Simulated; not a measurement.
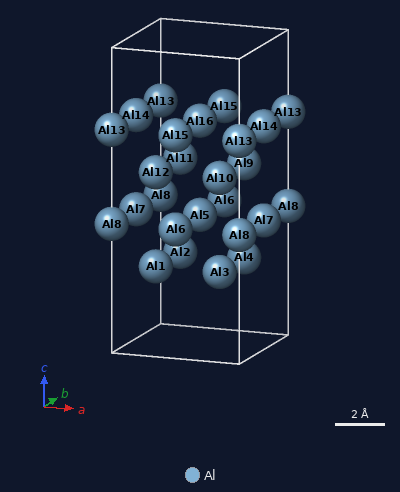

**Figure 1.** The starting structure (spheres-only view of the cell of the calculation, with the vacuum cut short, seen slightly off an axis; atoms are numbered from 1 in the order of the input). An atom can appear more than once, as a periodic image.

# Al: geometry relaxation (part 1 of 2)

Al (slab, 16 atoms in the cell), computed with DFT PBEsol, scalar-relativistic, plane waves, PAW, no spin polarisation.

The structure derives from an entry of the Crystallography Open Database. The input holds or restrains some coordinates. Forces given for the steps count only the free coordinates. It belongs to a series of runs on one base structure; here: lower part held, upper part relaxed from the bulk's places. Figures and captions count atoms from 1; the log counts them from 0 in places.

## The input
```yaml
crystal:
  lattice:
    - [5.6788540108, 0.0, 0.0]
    - [0.0, 5.6788540108, 0.0]
    - [0.0, 0.0, 21.0233342706]
  atoms:
    - { symbol: Al, position: [0.25, 0.25, 0.3567464563] }
    - { symbol: Al, position: [0.25, 0.75, 0.3567464563] }
    - { symbol: Al, position: [0.75, 0.25, 0.3567464563] }
    - { symbol: Al, position: [0.75, 0.75, 0.3567464563] }
    - { symbol: Al, position: [0.5, 0.5, 0.4522488188] }
    - { symbol: Al, position: [0.5, 0.0, 0.4522488188] }
    - { symbol: Al, position: [0.0, 0.5, 0.4522488188] }
    - { symbol: Al, position: [0.0, 0.0, 0.4522488188] }
    - { symbol: Al, position: [0.75, 0.75, 0.5477511812] }
    - { symbol: Al, position: [0.75, 0.25, 0.5477511812] }
    - { symbol: Al, position: [0.25, 0.75, 0.5477511812] }
    - { symbol: Al, position: [0.25, 0.25, 0.5477511812] }
    - { symbol: Al, position: [0.0, 0.0, 0.6432535437] }
    - { symbol: Al, position: [0.0, 0.5, 0.6432535437] }
    - { symbol: Al, position: [0.5, 0.0, 0.6432535437] }
    - { symbol: Al, position: [0.5, 0.5, 0.6432535437] }
basis:
  ecutwfc: 420
kpoints:
  mp_grid: { grid: [6, 6, 1] }
hamiltonian:
  xc: pbesol
scf:
  occupations: { method: gaussian, width: 0.1 }
output:
  forces: true
  eigenvalues: true
  write_density: true
  write_potential: true
  elf: true
  volumetric_format: npy
relax:
  adjacent_minimum: "off"
  f_tol: 0.02
  max_steps: 90
  constraints: [{ sites: [0, 1, 2, 3, 4, 5, 6, 7] }]
efield:
  axis: 3
  dipole_correction: true
  ramp_width: 0.04
```

Hardware: 2 threads of Arm Neoverse V2, 24 GiB of memory available, shared host.

Launch command:
```bash
dft run input.yaml --threads 2 --pin off --max-ram 5120MiB --backend cpu --events-out ev --progress --plain --runs-dir out
```

## Output
```
Engine: dft, aarch64-unknown-linux-gnu
Pseudopotentials: kind: paw
Pseudopotential: Al, paw, valence charge 3, recommended cutoff 420 eV (normal), Al.paw
Functional definition: PBEsol
  exchange = pbesol_x
  correlation = pbesol_c
Crystal: 16 atoms, lattice volume = 677.990 Å³
Basis set: ecut = 420 eV, 13227 PW (Γ), exchange–correlation on 80×80×288 points (8 copies of the dense FFT grid, shifted against one another)
Bands: 40, of which v1, the nominal top of the filled ones, is band 24 counted from 1 (23 counted from 0)
Symmetry: 32 space group operations
k-points: 10 of 36
Non-local potential: Al, projectors of the file, l = 0: 2, l = 1: 2, l = 2: 1
PAW form: soft (Blöchl's): semilocal exchange-correlation on the pseudo side does not see the compensation charge
PAW frozen core: Al, regenerated for the run's functional, and the local potential with it (the file was generated under x = pbe(κ = 0.804, μ = 0.2195149727645171), c = pbe(β = 0.06672455060314922))
PAW one-centre angular grid: Al, 110 points (default); XC on 64 Gauss nodes
Initial density: superposition of atomic densities (neutral atoms: chi_scale 0, normalization atom), corrected by the library's trained network
Initial wavefunctions: pseudopotential atomic-orbital guess
Functional: x = pbesol(κ = 0.804, μ = 0.12345679012345678), c = pbesol(β = 0.046)
SCF iter   1: F=—  HF=-8388.400692 eV  |F-HF|=—  |Δ(HF+E_count)|=         —  Δρ=1.89e-3  dr2=3.01e-1  ethr=1.77e-3  p=-0.000 e·Å  D=-1.63e-14 V/Å  ΔV_dip=0.00 eV  dr2_dipole=1.92e-6  V_vac-E_F(+/−)=4.23/4.23 eV  ⟨swp⟩=10.5  Hψ=2402  notcnv=0
efield: sawtooth ramp at fractional position 0.9800 (placed from the atoms, in the widest stretch of the axis that holds none; the zero of the levels goes with the place), width 0.0400; the density the first Hamiltonian is built on has a dipole p = -0.000 e·Å; the dipole correction subtracts the counter field D = -1.63e-14 V/Å, which shifts the + side's vacuum level by +0.00 eV against the − side's; the planar-averaged density in the ramp window peaks in size at 4.1e-5 e/Å³
preconditioner: auto → LDOS  [metal: Δε(μ)=0.063 eV  Ē_g=6.186 eV  σ=0.100 eV  W_gap=0.32  n_scr=66 (ndim 8)  ℏωp=9.9 eV  f_vac=0.480  D(μ)=9.46/eV (n_scr^D=42)  β→1.0]
SCF iter   2: F=—  HF=-8388.375761 eV  |F-HF|=—  |Δ(HF+E_count)|=   2.49e-2  Δρ=6.28e-4  dr2=1.76e-2  ethr=6.27e-4  p=0.000 e·Å  D=4.35e-7 V/Å  ΔV_dip=-0.00 eV  dr2_dipole=1.58e-6  V_vac-E_F(+/−)=4.34/4.34 eV  ⟨swp⟩=1.2  Hψ=482  notcnv=0  defer=5
SCF iter   3: F=—  HF=-8388.375610 eV  |F-HF|=—  |Δ(HF+E_count)|=   1.50e-4  Δρ=9.52e-5  dr2=2.03e-4  ethr=3.67e-5  p=-0.000 e·Å  D=-8.53e-6 V/Å  ΔV_dip=0.00 eV  dr2_dipole=2.71e-8  V_vac-E_F(+/−)=4.34/4.34 eV  ⟨swp⟩=2.3  Hψ=518  notcnv=0  defer=5
SCF iter   4: F=—  HF=-8388.375792 eV  |F-HF|=—  |Δ(HF+E_count)|=   1.82e-4  Δρ=2.35e-5  dr2=6.21e-6  ethr=4.23e-7  p=0.000 e·Å  D=9.50e-7 V/Å  ΔV_dip=-0.00 eV  dr2_dipole=4.62e-8  V_vac-E_F(+/−)=4.33/4.33 eV  ⟨swp⟩=2.5  Hψ=669  notcnv=0  defer=5
iter 5 did not close the SCF: its close was put off for the readings that it lacked (scf_convergence_deferred on its scf_iter line)
SCF iter   5: F=-8388.375797 eV  HF=-8388.375796 eV  |F-HF|=5.32e-7  |Δ(HF+E_count)|=   3.88e-6  Δρ=6.61e-6  dr2=5.59e-7  ethr=1.29e-8  p=-0.000 e·Å  D=-1.46e-6 V/Å  ΔV_dip=0.00 eV  dr2_dipole=2.51e-9  V_vac-E_F(+/−)=4.34/4.34 eV  ⟨swp⟩=2.3  Hψ=623  notcnv=0  defer=5
iter 6 did not close the SCF: its close was put off until two iterations running show no level that it waits for move by more than its bar (scf_convergence_deferred on its scf_iter line)
SCF iter   6: F=-8388.375797 eV  HF=-8388.375797 eV  |F-HF|=2.20e-8  |Δ(HF+E_count)|=   6.49e-7  Δρ=1.59e-6  dr2=6.27e-8  ethr=1.16e-9  p=0.000 e·Å  D=3.92e-7 V/Å  ΔV_dip=-0.00 eV  dr2_dipole=1.35e-9  V_vac-E_F(+/−)=4.34/4.34 eV  ⟨swp⟩=21.5  Hψ=3939  notcnv=0
iter 7 did not close the SCF: its close was put off until two iterations running show no level that it waits for move by more than its bar (scf_convergence_deferred on its scf_iter line)
SCF iter   7: F=-8388.375797 eV  HF=-8388.375797 eV  |F-HF|=1.07e-9  |Δ(HF+E_count)|=   5.02e-8  Δρ=3.62e-7  dr2=5.68e-9  ethr=1.31e-10  p=-0.000 e·Å  D=-1.74e-7 V/Å  ΔV_dip=0.00 eV  dr2_dipole=5.31e-11  V_vac-E_F(+/−)=4.34/4.34 eV  ⟨swp⟩=9.1  Hψ=2528  notcnv=0
SCF iter   8: F=-8388.375797 eV  HF=-8388.375797 eV  |F-HF|=3.07e-10  |Δ(HF+E_count)|=   1.03e-9  Δρ=1.53e-7  dr2=8.16e-10  ethr=1.18e-11  p=0.000 e·Å  D=1.23e-7 V/Å  ΔV_dip=-0.00 eV  dr2_dipole=7.26e-11  V_vac-E_F(+/−)=4.34/4.34 eV  ⟨swp⟩=7.0  Hψ=2311  notcnv=0
SCF 1 converged in 8 iterations: F = -8388.375797 eV  dr2 = 8.16e-10
  greatest PAW one-centre occupation: 0.477 electrons in one spin orbital (limit 2), on the Al atom at site 3 (counted from 0), in its partial waves of l = 0
relax step   1: F+E_penalty+E_count = -8388.37579694 eV  Δ(F+E_penalty+E_count) = +0.000e0 eV  max|allowed force component| = 7.870e-2 eV/Å  Δτ_max = 0.0000 Å  (8 SCF iters, dr2 threshold 1.00e-5 eV, accepted)
Initial density: handed on by an earlier stage of this run
Initial wavefunctions: those handed on with the density
iter 1 solved again at ethr=2.72e-5 eV; its pass at ethr=3.10e-3 eV (dr2=1.31e-2 eV) is discarded
SCF iter   1: F=—  HF=-8388.378986 eV  |F-HF|=—  |Δ(HF+E_count)|=         —  Δρ=3.64e-4  dr2=1.32e-2  ethr=2.72e-5  p=0.000 e·Å  D=1.25e-7 V/Å  ΔV_dip=-0.00 eV  dr2_dipole=3.18e-3  V_vac-E_F(+/−)=4.34/4.34 eV  ⟨swp⟩=1.0  Hψ=1123  notcnv=0  defer=65
efield: sawtooth ramp at fractional position 0.9800 (handed on by an earlier solve), width 0.0400; the density the first Hamiltonian is built on has a dipole p = 0.000 e·Å; the dipole correction subtracts the counter field D = 1.25e-7 V/Å, which shifts the + side's vacuum level by -0.00 eV against the − side's; the planar-averaged density in the ramp window peaks in size at 2.0e-7 e/Å³
preconditioner: auto → LDOS  [metal: Δε(μ)=0.025 eV  Ē_g=6.151 eV  σ=0.100 eV  W_gap=0.14  n_scr=66 (ndim 8)  ℏωp=9.9 eV  f_vac=0.477  D(μ)=10.87/eV (n_scr^D=66)  β→1.0]
SCF iter   2: F=—  HF=-8388.377888 eV  |F-HF|=—  |Δ(HF+E_count)|=   1.10e-3  Δρ=2.13e-4  dr2=8.67e-4  ethr=2.72e-5  p=-0.000 e·Å  D=-5.89e-5 V/Å  ΔV_dip=0.00 eV  dr2_dipole=6.33e-6  V_vac-E_F(+/−)=4.34/4.34 eV  ⟨swp⟩=2.6  Hψ=481  notcnv=0  defer=65
SCF iter   3: F=—  HF=-8388.377835 eV  |F-HF|=—  |Δ(HF+E_count)|=   5.31e-5  Δρ=5.98e-5  dr2=4.20e-4  ethr=1.81e-6  p=0.001 e·Å  D=2.70e-4 V/Å  ΔV_dip=-0.01 eV  dr2_dipole=1.04e-4  V_vac-E_F(+/−)=4.33/4.34 eV  ⟨swp⟩=2.3  Hψ=580  notcnv=0  defer=65
SCF iter   4: F=—  HF=-8388.377818 eV  |F-HF|=—  |Δ(HF+E_count)|=   1.64e-5  Δρ=2.73e-5  dr2=7.64e-5  ethr=8.74e-7  p=0.001 e·Å  D=2.93e-4 V/Å  ΔV_dip=-0.01 eV  dr2_dipole=1.86e-5  V_vac-E_F(+/−)=4.33/4.34 eV  ⟨swp⟩=1.1  Hψ=336  notcnv=0  defer=65
SCF iter   5: F=—  HF=-8388.377996 eV  |F-HF|=—  |Δ(HF+E_count)|=   1.78e-4  Δρ=4.83e-6  dr2=2.87e-6  ethr=1.59e-7  p=0.001 e·Å  D=3.14e-4 V/Å  ΔV_dip=-0.01 eV  dr2_dipole=1.19e-6  V_vac-E_F(+/−)=4.33/4.34 eV  ⟨swp⟩=2.1  Hψ=490  notcnv=0  defer=65
SCF iter   6: F=—  HF=-8388.377996 eV  |F-HF|=—  |Δ(HF+E_count)|=   3.55e-7  Δρ=1.22e-6  dr2=1.18e-7  ethr=5.99e-9  p=0.001 e·Å  D=3.30e-4 V/Å  ΔV_dip=-0.01 eV  dr2_dipole=8.03e-8  V_vac-E_F(+/−)=4.33/4.34 eV  ⟨swp⟩=2.2  Hψ=530  notcnv=0  defer=65
SCF iter   7: F=-8388.377996 eV  HF=-8388.377996 eV  |F-HF|=9.05e-9  |Δ(HF+E_count)|=   3.56e-8  Δρ=3.52e-7  dr2=6.87e-9  ethr=2.08e-10  p=0.001 e·Å  D=3.39e-4 V/Å  ΔV_dip=-0.01 eV  dr2_dipole=3.72e-9  V_vac-E_F(+/−)=4.33/4.34 eV  ⟨swp⟩=18.8  Hψ=3306  notcnv=0
SCF 2 converged in 7 iterations: F = -8388.377996 eV  dr2 = 6.87e-9
  greatest PAW one-centre occupation: 0.477 electrons in one spin orbital (limit 2), on the Al atom at site 15 (counted from 0), in its partial waves of l = 0
relax step   2: F+E_penalty+E_count = -8388.37799629 eV  Δ(F+E_penalty+E_count) = -2.199e-3 eV  max|allowed force component| = 1.608e-2 eV/Å  Δτ_max = 0.0141 Å  (7 SCF iters, accepted)
```

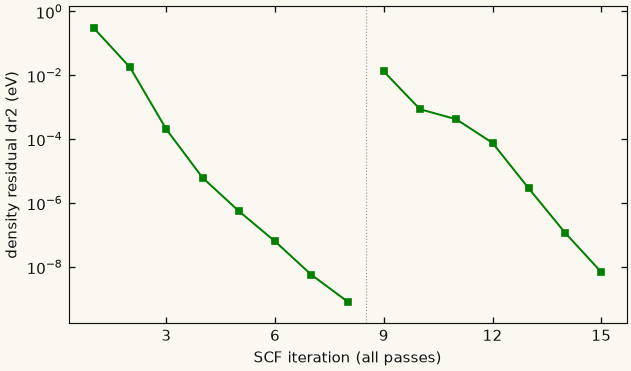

**Figure 2.** Convergence of the self-consistent field: density residual dr2 against the SCF iteration. The dotted lines part the SCF passes of the relaxation: geometry steps, rejected trials and re-solves on a re-selected basis. The passes take 8 and 7 iterations.

```
WARN: The output density's exchange-correlation potential varies sharply where the density is thin. Do not read a vacuum level from v_tot or v_xc, or from such a field of the output density. On a cell that repeats whose density bears no net charge and no dipole along the vacuum's axis use v_es (v_loc + v_h of the components); under efield.dipole_correction with no amplitude use v_es + v_field, which holds any external_charges[].barrier, or the levels of the report's work_function block, which leave it out; under a non-zero efield.amplitude the vacuum is tilted and has no level; on a cell that repeats and bears such a dipole with no correction it is tilted too, and efield.dipole_correction with no amplitude gives each side of its ramp a level where efield: is served; in a cell that repeats whose density bears a net charge (total_charge, or a fill off its count) it is curved and has none; of a slab under crystal.periodic whose density bears no net charge use v_es, which has a level on each side, short of where the two are joined; of another it falls or rises all the way out and has none; of a slab beside external_charges read slab_vacuum_level instead, which it has where they leave it neutral. The grid or the basis barely resolves most such structure, and the values can differ between equally converged runs; as a rule a tighter scf.convergence.dr2_threshold does not remove it. Where the density itself ripples (under the LDA too) a higher basis.ecutwfc lessens it. The files hold the spikes' plane waves up to the density's cutoff. Files: v_tot_of_output_density and the like, and their columns of v_z.tsv (output.write_potential); v_xc_of_output_density and the like, and their columns of v_comp_z.tsv (output.write_potential_components). Measured: with its Gaussian average of σ = 0.25 Å subtracted twice, the exchange-correlation potential is over 0.1 eV at 256 of the grid points where the equally averaged density (valence and model cores) is under 1e-3 e/Å³, and 0.202 eV at the most among them, at an averaged density of 4.5e-8 e/Å³. The input density's (outcome.potential() and, of a run that writes arrays, v_tot and v_xc) is over 0.1 eV, so measured, at 8 points of its own thin density, 0.177 eV at the most. See output.write_potential in the manual, Limitations
SCF converged after 7 iterations
Free energy (F): -8388.377996 eV
Harris-Foulkes:  -8388.377996 eV  (|F-HF|=9.05e-9)
Internal energy: -8388.323337 eV  (E = F + TS)
E sigma→0 (E₀):  -8388.350667 eV
Entropy (-TS):   -0.054659 eV (-3.416 meV/atom)
Fermi energy:    0.482258 eV
Dipole field:    D = 0.000384 V/Å  (p = 0.001438 e·Å, saw-weighted, corrected)
Work function:   Φ+ = 4.3301 eV   Φ− = 4.3382 eV
Levels:          The Fermi level and band energies are counted from a zero that moves with the ramp; work functions are not
```

The PBEsol relaxation behind this (16 atoms in its input) needed 23 s on 2 threads of Arm Neoverse V2. The machine was shared, and the program was a development build.
